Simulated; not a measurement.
# Geometry relaxation, with input and output: Ti6Br (part 1 of 3)

System: Ti6Br (slab, 14 atoms in the cell).
Method: DFT PBE, scalar-relativistic, plane waves, PAW, no spin polarisation.

The structure derives from an entry of the Crystallography Open Database. The input holds or restrains some coordinates. Forces given for the steps count only the free coordinates. It belongs to a series of runs on one base structure; here: 1 Br2 a cell, flat, over a top Ti site. Figures and captions count atoms from 1; the log counts them from 0 in places.

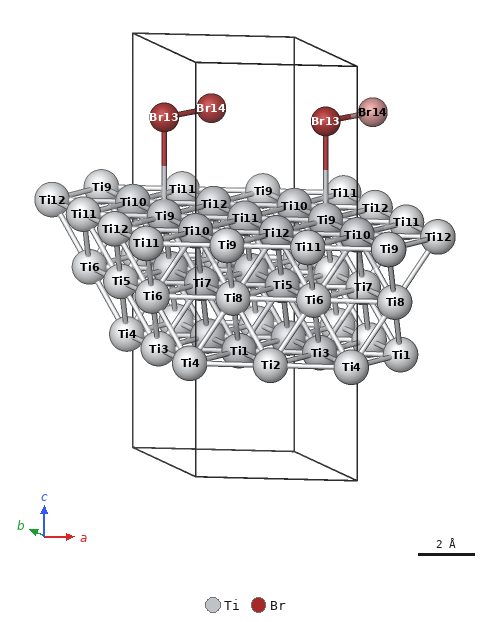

Figure 1. The starting structure (ball-and-stick view of the cell of the calculation, with the vacuum cut short, seen slightly off an axis; neighbours outside the cell are drawn fainter; atoms are numbered from 1 in the order of the input). An atom can appear more than once, as a periodic image.

Input file:
```yaml
crystal:
  lattice:
    - [5.8152957309, 0.0, 0.0]
    - [-2.9076478655, 5.0361938335, 0.0]
    - [0.0, 0.0, 22.7481690814]
  atoms:
    - { symbol: Ti, position: [0.3333333333, 0.1666666667, 0.3516766546] }
    - { symbol: Ti, position: [0.3333333333, 0.6666666667, 0.3516766546] }
    - { symbol: Ti, position: [0.8333333333, 0.1666666667, 0.3516766546] }
    - { symbol: Ti, position: [0.8333333333, 0.6666666667, 0.3516766546] }
    - { symbol: Ti, position: [0.6666666667, 0.3333333333, 0.4503935768] }
    - { symbol: Ti, position: [0.6666666667, 0.8333333333, 0.4503935768] }
    - { symbol: Ti, position: [0.1666666667, 0.3333333333, 0.4503935768] }
    - { symbol: Ti, position: [0.1666666667, 0.8333333333, 0.4503935768] }
    - { symbol: Ti, position: [0.0, 0.5, 0.5491139862] }
    - { symbol: Ti, position: [0.0, 0.0, 0.5491139862] }
    - { symbol: Ti, position: [0.5, 0.5, 0.5491139862] }
    - { symbol: Ti, position: [0.5, 0.0, 0.5491139862] }
    - { symbol: Br, position: [0.0, 0.5, 0.7073684807] }
    - { symbol: Br, position: [0.4376303953, 0.8751129716, 0.7073684807] }
basis:
  ecutwfc: 420
kpoints:
  mp_grid: { grid: [4, 4, 1] }
hamiltonian:
  xc: pbe
scf:
  occupations: { method: gaussian, width: 0.1 }
output:
  forces: true
  eigenvalues: true
  write_density: true
  write_potential: true
  elf: true
  volumetric_format: npy
relax:
  adjacent_minimum: "off"
  f_tol: 0.04
  max_steps: 100
  constraints: [{ sites: [0, 1, 2, 3] }]
efield:
  axis: 3
  dipole_correction: true
  ramp_width: 0.04
```

Run on 4 threads of Arm Neoverse V1, 24 GiB of memory available, shared host.

Run as:
```bash
dft run input.yaml --threads 4 --pin off --max-ram 10240MiB --backend cpu --events-out ev --progress --plain --runs-dir out
```

Log:
```
Engine: dft, aarch64-unknown-linux-gnu
Pseudopotentials: kind: paw
Pseudopotential: Ti, paw, valence charge 12, recommended cutoff 420 eV (normal), Ti.paw
Pseudopotential: Br, paw, valence charge 7, recommended cutoff 420 eV (normal), Br.paw
Functional definition: PBE
  parameter kappa = 0.804
  parameter beta = 0.06672455060314922
  exchange = pbe_x(kappa = kappa, mu = beta*pi^2/3)
  correlation = pbe_c(beta = beta)
Crystal: 14 atoms, lattice volume = 666.225 Å³
Basis set: ecut = 420 eV, 13025 PW (Γ), exchange–correlation on 80×80×320 points (8 copies of the dense FFT grid, shifted against one another)
Bands: 95, of which v1, the nominal top of the filled ones, is band 79 counted from 1 (78 counted from 0)
Symmetry: 1 space group operations
Space group: P1 (ITA 1), of the structure as read, at distance tolerance 8.7e-5 Å
k-points: 10 of 16 (time reversal used)
Non-local potential: Ti, projectors of the file, l = 0: 3, l = 1: 2, l = 2: 3, l = 3: 1
Non-local potential: Br, projectors of the file, l = 0: 2, l = 1: 2, l = 2: 2
PAW form: soft (Blöchl's): semilocal exchange-correlation on the pseudo side does not see the compensation charge
PAW one-centre angular grid: Ti, 590 points (default); XC on 64 Gauss nodes
PAW one-centre angular grid: Br, 110 points (default); XC on 64 Gauss nodes
Initial density: superposition of atomic densities (neutral atoms: chi_scale 0, normalization atom), corrected by the library's trained network
Initial wavefunctions: pseudopotential atomic-orbital guess
Functional: x = pbe(κ = 0.804, μ = 0.2195149727645171), c = pbe(β = 0.06672455060314922)
SCF iter   1: F=—  HF=-35555.403503 eV  |F-HF|=—  |Δ(HF+E_count)|=         —  Δρ=5.79e-3  dr2=1.40e0  ethr=1.77e-3  p=-0.127 e·Å  D=-3.44e-2 V/Å  ΔV_dip=0.78 eV  dr2_dipole=2.36e-2  V_vac-E_F(+/−)=4.93/4.15 eV  ⟨swp⟩=8.7  Hψ=4383  notcnv=0
efield: sawtooth ramp at fractional position 0.0095 (placed from the atoms, in the widest stretch of the axis that holds none; the zero of the levels goes with the place), width 0.0400; the density the first Hamiltonian is built on has a dipole p = -0.127 e·Å; the dipole correction subtracts the counter field D = -3.44e-2 V/Å, which shifts the + side's vacuum level by +0.78 eV against the − side's; the planar-averaged density in the ramp window peaks in size at 1.3e-4 e/Å³
preconditioner: auto → LDOS  [metal: Δε(μ)=0.050 eV  Ē_g=2.832 eV  σ=0.100 eV  W_gap=0.27  n_scr=92 (ndim 8)  ℏωp=11.1 eV  f_vac=0.518  D(μ)=24.03/eV (n_scr^D=192)  β→1.0]
SCF iter   2: F=—  HF=-35555.357073 eV  |F-HF|=—  |Δ(HF+E_count)|=   4.64e-2  Δρ=2.88e-3  dr2=1.65e-1  ethr=8.83e-4  p=-0.155 e·Å  D=-4.21e-2 V/Å  ΔV_dip=0.96 eV  dr2_dipole=6.58e-2  V_vac-E_F(+/−)=5.48/4.52 eV  ⟨swp⟩=2.2  Hψ=1512  notcnv=0  defer=30
SCF iter   3: F=—  HF=-35555.346758 eV  |F-HF|=—  |Δ(HF+E_count)|=   1.03e-2  Δρ=9.90e-4  dr2=3.86e-2  ethr=1.05e-4  p=-0.156 e·Å  D=-4.23e-2 V/Å  ΔV_dip=0.96 eV  dr2_dipole=3.45e-4  V_vac-E_F(+/−)=5.46/4.50 eV  ⟨swp⟩=2.0  Hψ=1344  notcnv=0  defer=30
SCF iter   4: F=—  HF=-35555.345156 eV  |F-HF|=—  |Δ(HF+E_count)|=   1.60e-3  Δρ=4.36e-4  dr2=3.85e-3  ethr=2.44e-5  p=-0.167 e·Å  D=-4.54e-2 V/Å  ΔV_dip=1.03 eV  dr2_dipole=3.70e-6  V_vac-E_F(+/−)=5.56/4.53 eV  ⟨swp⟩=2.8  Hψ=1260  notcnv=0  defer=19
SCF iter   5: F=—  HF=-35555.344764 eV  |F-HF|=—  |Δ(HF+E_count)|=   3.92e-4  Δρ=1.44e-4  dr2=5.58e-4  ethr=2.44e-6  p=-0.164 e·Å  D=-4.47e-2 V/Å  ΔV_dip=1.02 eV  dr2_dipole=3.55e-5  V_vac-E_F(+/−)=5.56/4.55 eV  ⟨swp⟩=3.2  Hψ=1285  notcnv=0  defer=17
SCF iter   6: F=-35555.344731 eV  HF=-35555.344739 eV  |F-HF|=8.31e-6  |Δ(HF+E_count)|=   2.48e-5  Δρ=4.70e-5  dr2=3.01e-5  ethr=2.53e-8  p=-0.166 e·Å  D=-4.52e-2 V/Å  ΔV_dip=1.03 eV  dr2_dipole=3.90e-8  V_vac-E_F(+/−)=5.58/4.56 eV  ⟨swp⟩=26.6  Hψ=11475  notcnv=0
SCF 1 converged in 6 iterations: F = -35555.344731 eV  dr2 = 3.01e-5
  Residual-converged pass: ⟨swp⟩=1.0  Hψ=990  notcnv=0  max |occ|·‖R‖ = 6.9e-9 eV (tolerance 1.0e-8 eV)  dr2=3.01e-5  dr2_onsite=8.36e-7  max |Δocc| = 9.2e-11
  greatest PAW one-centre occupation: 0.999 electrons in one spin orbital (limit 2), on the Ti atom at site 5 (counted from 0), in its partial waves of l = 0
relax step   1: F+E_penalty+E_count = -35555.34473058 eV  Δ(F+E_penalty+E_count) = +0.000e0 eV  max|allowed force component| = 1.533e0 eV/Å  Δτ_max = 0.0000 Å  (6 SCF iters, dr2 threshold 4.00e-5 eV, accepted)
Initial density: handed on by an earlier stage of this run
Initial wavefunctions: those handed on with the density
iter 1 solved again at ethr=2.80e-3 eV; its pass at ethr=3.10e-3 eV (dr2=4.42e0 eV) is discarded
SCF iter   1: F=—  HF=-35556.019182 eV  |F-HF|=—  |Δ(HF+E_count)|=         —  Δρ=8.75e-3  dr2=5.24e0  ethr=2.80e-3  p=-0.166 e·Å  D=-4.52e-2 V/Å  ΔV_dip=1.03 eV  dr2_dipole=2.09e0  V_vac-E_F(+/−)=5.59/4.56 eV  ⟨swp⟩=1.2  Hψ=3174  notcnv=0  defer=30
efield: sawtooth ramp at fractional position 0.0095 (handed on by an earlier solve), width 0.0400; the density the first Hamiltonian is built on has a dipole p = -0.166 e·Å; the dipole correction subtracts the counter field D = -4.52e-2 V/Å, which shifts the + side's vacuum level by +1.03 eV against the − side's; the planar-averaged density in the ramp window peaks in size at 2.0e-6 e/Å³
preconditioner: auto → LDOS  [metal: Δε(μ)=0.008 eV  Ē_g=3.205 eV  σ=0.100 eV  W_gap=0.04  n_scr=92 (ndim 8)  ℏωp=11.3 eV  f_vac=0.518  D(μ)=23.77/eV (n_scr^D=192)  β→1.0]
SCF iter   2: F=—  HF=-35555.908348 eV  |F-HF|=—  |Δ(HF+E_count)|=   1.11e-1  Δρ=3.38e-3  dr2=2.36e-1  ethr=2.80e-3  p=-0.177 e·Å  D=-4.82e-2 V/Å  ΔV_dip=1.10 eV  dr2_dipole=2.10e-3  V_vac-E_F(+/−)=5.63/4.54 eV  ⟨swp⟩=2.2  Hψ=1264  notcnv=0  defer=31
SCF iter   3: F=—  HF=-35555.894907 eV  |F-HF|=—  |Δ(HF+E_count)|=   1.34e-2  Δρ=1.34e-3  dr2=4.02e-2  ethr=1.50e-4  p=-0.184 e·Å  D=-4.99e-2 V/Å  ΔV_dip=1.13 eV  dr2_dipole=1.96e-3  V_vac-E_F(+/−)=5.66/4.53 eV  ⟨swp⟩=2.0  Hψ=1542  notcnv=0  defer=33
SCF iter   4: F=—  HF=-35555.890108 eV  |F-HF|=—  |Δ(HF+E_count)|=   4.80e-3  Δρ=2.18e-4  dr2=1.00e-3  ethr=2.54e-5  p=-0.180 e·Å  D=-4.90e-2 V/Å  ΔV_dip=1.11 eV  dr2_dipole=1.70e-5  V_vac-E_F(+/−)=5.64/4.52 eV  ⟨swp⟩=2.9  Hψ=1539  notcnv=0  defer=33
SCF iter   5: F=—  HF=-35555.890108 eV  |F-HF|=—  |Δ(HF+E_count)|=   2.58e-8  Δρ=1.07e-4  dr2=3.66e-4  ethr=6.36e-7  p=-0.181 e·Å  D=-4.91e-2 V/Å  ΔV_dip=1.12 eV  dr2_dipole=2.70e-5  V_vac-E_F(+/−)=5.64/4.52 eV  ⟨swp⟩=2.6  Hψ=1373  notcnv=0  defer=33
SCF iter   6: F=-35555.890108 eV  HF=-35555.890116 eV  |F-HF|=8.69e-6  |Δ(HF+E_count)|=   8.76e-6  Δρ=2.88e-5  dr2=1.53e-5  ethr=6.33e-8  p=-0.181 e·Å  D=-4.91e-2 V/Å  ΔV_dip=1.12 eV  dr2_dipole=6.25e-8  V_vac-E_F(+/−)=5.64/4.52 eV  ⟨swp⟩=32.0  Hψ=11060  notcnv=0
SCF 2 converged in 6 iterations: F = -35555.890108 eV  dr2 = 1.53e-5
relax step   2: F+E_penalty+E_count = -35555.89010773 eV  Δ(F+E_penalty+E_count) = -5.454e-1 eV  max|allowed force component| = 1.008e0 eV/Å  Δτ_max = 0.1939 Å  (6 SCF iters, dr2 threshold 1.00e-4 eV, accepted)
[... from here on the SCF iterations and repeated set-up lines of each step are left out, up to the last step ...]
SCF 3 converged in 7 iterations: F = -35556.569122 eV  dr2 = 1.01e-5
relax step   3: F+E_penalty+E_count = -35556.56912227 eV  Δ(F+E_penalty+E_count) = -6.790e-1 eV  max|allowed force component| = 1.235e0 eV/Å  Δτ_max = 0.1945 Å  (7 SCF iters, dr2 threshold 6.35e-5 eV, accepted)
SCF 4 converged in 6 iterations: F = -35557.483313 eV  dr2 = 4.74e-5
relax step   4: F+E_penalty+E_count = -35557.48331252 eV  Δ(F+E_penalty+E_count) = -9.142e-1 eV  max|allowed force component| = 1.407e0 eV/Å  Δτ_max = 0.1961 Å  (6 SCF iters, dr2 threshold 1.00e-4 eV, accepted)
SCF 5 converged in 7 iterations: F = -35557.954114 eV  dr2 = 1.38e-5
relax step   5: F+E_penalty+E_count = -35557.95411411 eV  Δ(F+E_penalty+E_count) = -4.708e-1 eV  max|allowed force component| = 5.987e-1 eV/Å  Δτ_max = 0.1950 Å  (7 SCF iters, dr2 threshold 1.00e-4 eV, accepted)
SCF 6 converged in 6 iterations: F = -35558.116031 eV  dr2 = 5.90e-6
relax step   6: F+E_penalty+E_count = -35558.11603129 eV  Δ(F+E_penalty+E_count) = -1.619e-1 eV  max|allowed force component| = 5.787e-1 eV/Å  Δτ_max = 0.2000 Å  (6 SCF iters, dr2 threshold 6.49e-5 eV, accepted)
SCF 7 converged in 5 iterations: F = -35558.305254 eV  dr2 = 5.06e-5
relax step   7: F+E_penalty+E_count = -35558.30525353 eV  Δ(F+E_penalty+E_count) = -1.892e-1 eV  max|allowed force component| = 9.548e-1 eV/Å  Δτ_max = 0.1947 Å  (5 SCF iters, dr2 threshold 6.06e-5 eV, accepted)
SCF 8 converged in 5 iterations: F = -35558.707933 eV  dr2 = 2.64e-5
relax step   8: F+E_penalty+E_count = -35558.70793259 eV  Δ(F+E_penalty+E_count) = -4.027e-1 eV  max|allowed force component| = 1.105e0 eV/Å  Δτ_max = 0.1957 Å  (5 SCF iters, dr2 threshold 1.00e-4 eV, accepted)
SCF 9 converged in 5 iterations: F = -35559.182922 eV  dr2 = 5.71e-5
relax step   9: F+E_penalty+E_count = -35559.18292187 eV  Δ(F+E_penalty+E_count) = -4.750e-1 eV  max|allowed force component| = 1.094e0 eV/Å  Δτ_max = 0.1957 Å  (5 SCF iters, dr2 threshold 1.00e-4 eV, accepted)
SCF 10 converged in 5 iterations: F = -35559.615130 eV  dr2 = 7.74e-5
relax step  10: F+E_penalty+E_count = -35559.61512974 eV  Δ(F+E_penalty+E_count) = -4.322e-1 eV  max|allowed force component| = 8.830e-1 eV/Å  Δτ_max = 0.1953 Å  (5 SCF iters, dr2 threshold 1.00e-4 eV, accepted)
SCF 11 converged in 6 iterations: F = -35559.984286 eV  dr2 = 1.12e-5
relax step  11: F+E_penalty+E_count = -35559.98428638 eV  Δ(F+E_penalty+E_count) = -3.692e-1 eV  max|allowed force component| = 5.662e-1 eV/Å  Δτ_max = 0.1950 Å  (6 SCF iters, dr2 threshold 1.00e-4 eV, accepted)
SCF 12 converged in 5 iterations: F = -35560.287837 eV  dr2 = 4.07e-5
relax step  12: F+E_penalty+E_count = -35560.28783670 eV  Δ(F+E_penalty+E_count) = -3.036e-1 eV  max|allowed force component| = 5.974e-1 eV/Å  Δτ_max = 0.2000 Å  (5 SCF iters, dr2 threshold 1.00e-4 eV, accepted)
SCF 13 converged in 6 iterations: F = -35560.596142 eV  dr2 = 5.29e-6
relax step  13: F+E_penalty+E_count = -35560.59614185 eV  Δ(F+E_penalty+E_count) = -3.083e-1 eV  max|allowed force component| = 5.028e-1 eV/Å  Δτ_max = 0.1967 Å  (6 SCF iters, dr2 threshold 1.00e-4 eV, accepted)
SCF 14 converged in 5 iterations: F = -35560.709003 eV  dr2 = 4.57e-5
relax step  14: F+E_penalty+E_count = -35560.70900271 eV  Δ(F+E_penalty+E_count) = -1.129e-1 eV  max|allowed force component| = 2.781e-1 eV/Å  Δτ_max = 0.2000 Å  (5 SCF iters, dr2 threshold 1.00e-4 eV, accepted)
SCF 15 converged in 6 iterations: F = -35560.755025 eV  dr2 = 1.18e-5
relax step  15: F+E_penalty+E_count = -35560.75502497 eV  Δ(F+E_penalty+E_count) = -4.602e-2 eV  max|allowed force component| = 4.617e-2 eV/Å  Δτ_max = 0.1927 Å  (6 SCF iters, dr2 threshold 2.36e-5 eV, accepted)
SCF iter   1: F=—  HF=-35560.761435 eV  |F-HF|=—  |Δ(HF+E_count)|=         —  Δρ=1.58e-3  dr2=3.34e-2  ethr=3.78e-4  p=0.101 e·Å  D=2.74e-2 V/Å  ΔV_dip=-0.62 eV  dr2_dipole=6.90e-4  V_vac-E_F(+/−)=3.86/4.48 eV  ⟨swp⟩=3.4  Hψ=1736  notcnv=0  defer=22
efield: sawtooth ramp at fractional position 0.0095 (handed on by an earlier solve), width 0.0400; the density the first Hamiltonian is built on has a dipole p = 0.101 e·Å; the dipole correction subtracts the counter field D = 2.74e-2 V/Å, which shifts the + side's vacuum level by -0.62 eV against the − side's; the planar-averaged density in the ramp window peaks in size at 2.4e-6 e/Å³
preconditioner: auto → LDOS  [metal: Δε(μ)=0.002 eV  Ē_g=3.789 eV  σ=0.100 eV  W_gap=0.01  n_scr=92 (ndim 8)  ℏωp=11.3 eV  f_vac=0.557  D(μ)=24.40/eV (n_scr^D=216)  β→1.0]
SCF iter   2: F=—  HF=-35560.759076 eV  |F-HF|=—  |Δ(HF+E_count)|=   2.36e-3  Δρ=8.40e-4  dr2=1.18e-2  ethr=2.11e-5  p=0.102 e·Å  D=2.76e-2 V/Å  ΔV_dip=-0.63 eV  dr2_dipole=7.66e-4  V_vac-E_F(+/−)=3.85/4.48 eV  ⟨swp⟩=2.4  Hψ=1737  notcnv=0  defer=18
SCF iter   3: F=—  HF=-35560.757844 eV  |F-HF|=—  |Δ(HF+E_count)|=   1.23e-3  Δρ=2.41e-4  dr2=1.49e-3  ethr=7.48e-6  p=0.101 e·Å  D=2.75e-2 V/Å  ΔV_dip=-0.63 eV  dr2_dipole=1.76e-4  V_vac-E_F(+/−)=3.86/4.48 eV  ⟨swp⟩=2.3  Hψ=1603  notcnv=0  defer=18
SCF iter   4: F=—  HF=-35560.757705 eV  |F-HF|=—  |Δ(HF+E_count)|=   1.39e-4  Δρ=7.93e-5  dr2=9.32e-5  ethr=9.44e-7  p=0.101 e·Å  D=2.75e-2 V/Å  ΔV_dip=-0.63 eV  dr2_dipole=7.62e-6  V_vac-E_F(+/−)=3.86/4.48 eV  ⟨swp⟩=2.6  Hψ=1601  notcnv=0  defer=18
SCF iter   5: F=—  HF=-35560.757797 eV  |F-HF|=—  |Δ(HF+E_count)|=   9.25e-5  Δρ=2.08e-5  dr2=3.86e-6  ethr=5.90e-8  p=0.101 e·Å  D=2.75e-2 V/Å  ΔV_dip=-0.63 eV  dr2_dipole=4.21e-8  V_vac-E_F(+/−)=3.86/4.48 eV  ⟨swp⟩=2.3  Hψ=1477  notcnv=0  defer=18
SCF iter   6: F=—  HF=-35560.757799 eV  |F-HF|=—  |Δ(HF+E_count)|=   1.87e-6  Δρ=8.92e-6  dr2=9.99e-7  ethr=2.44e-9  p=0.101 e·Å  D=2.76e-2 V/Å  ΔV_dip=-0.63 eV  dr2_dipole=2.45e-8  V_vac-E_F(+/−)=3.86/4.48 eV  ⟨swp⟩=2.0  Hψ=1492  notcnv=0  defer=18
SCF iter   7: F=-35560.757799 eV  HF=-35560.757799 eV  |F-HF|=4.26e-8  |Δ(HF+E_count)|=   5.87e-7  Δρ=2.59e-6  dr2=8.59e-8  ethr=6.33e-11  p=0.101 e·Å  D=2.76e-2 V/Å  ΔV_dip=-0.63 eV  dr2_dipole=1.87e-9  V_vac-E_F(+/−)=3.86/4.48 eV  ⟨swp⟩=19.9  Hψ=8141  notcnv=0
SCF 16 converged in 7 iterations: F = -35560.757799 eV  dr2 = 8.59e-8
relax step  16: F+E_penalty+E_count = -35560.75779946 eV  Δ(F+E_penalty+E_count) = -2.774e-3 eV  max|allowed force component| = 1.856e-2 eV/Å  Δτ_max = 0.0410 Å  (7 SCF iters, accepted)
```

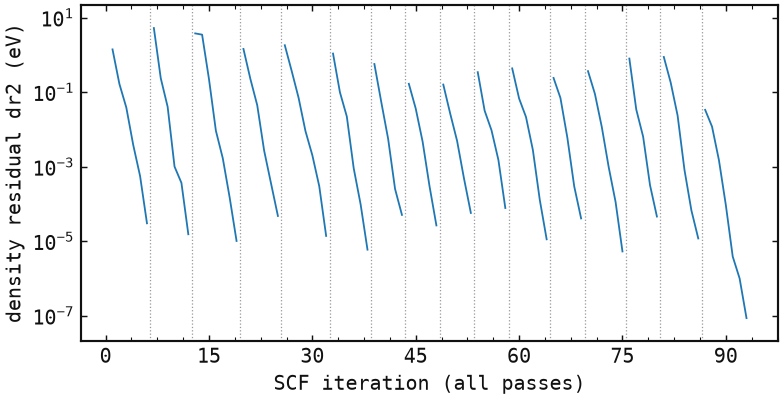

Figure 2. Convergence of the self-consistent field: density residual dr2 against the SCF iteration. The dotted lines part the SCF passes of the relaxation: geometry steps, rejected trials and re-solves on a re-selected basis. The 16 passes take 5 to 7 iterations each, 93 in all.

Time and hardware: the PBE relaxation behind this (14 atoms in its input) took 6.5 min of wall time on 4 threads of Arm Neoverse V1. The machine was shared, and the program was a development build.
